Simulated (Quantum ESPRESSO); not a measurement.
# The crystal structure of ScIrP

ScIrP in the hexagonal space group P6̄2m, a = 6.259 Å and c = 3.854 Å. The picture shows the structure after relaxing cell and atoms with LDA in Quantum ESPRESSO.

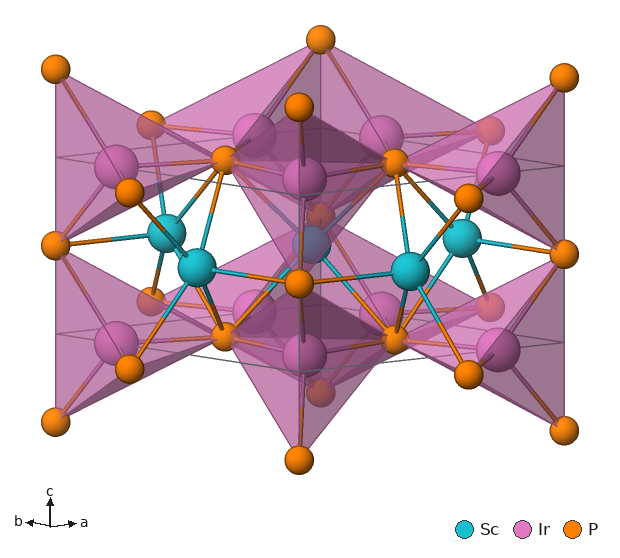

The Ir atoms sit inside the shaded polyhedra. Thin lines mark the conventional cell. Atoms beyond the cell are drawn where they complete the neighbours of those inside.

Around each Sc lie five P, at the corners of a square pyramid, 2.62–2.69 Å away. Each Ir has four P neighbours, 2.39–2.48 Å away, at the corners of a distorted tetrahedron. The ScP₅ square pyramids share edges and corners with one another. The IrP₄ tetrahedra share edges and corners with one another. The bonds link all atoms into one three-dimensional net.

The conventional cell holds 3 formula units in 130.8 Å³, which makes a density of 10.22 g/cm³.

Cost of the run (Quantum ESPRESSO's pw.x, cell relaxation, LDA, ScPIr, 9 atoms, k-mesh 6×6×6, cutoff 612.3 eV): 6.3 min of wall time on 4 MPI ranks of Arm Neoverse V2, shared host.

[This study's Quantum ESPRESSO runs used version 7.5.]
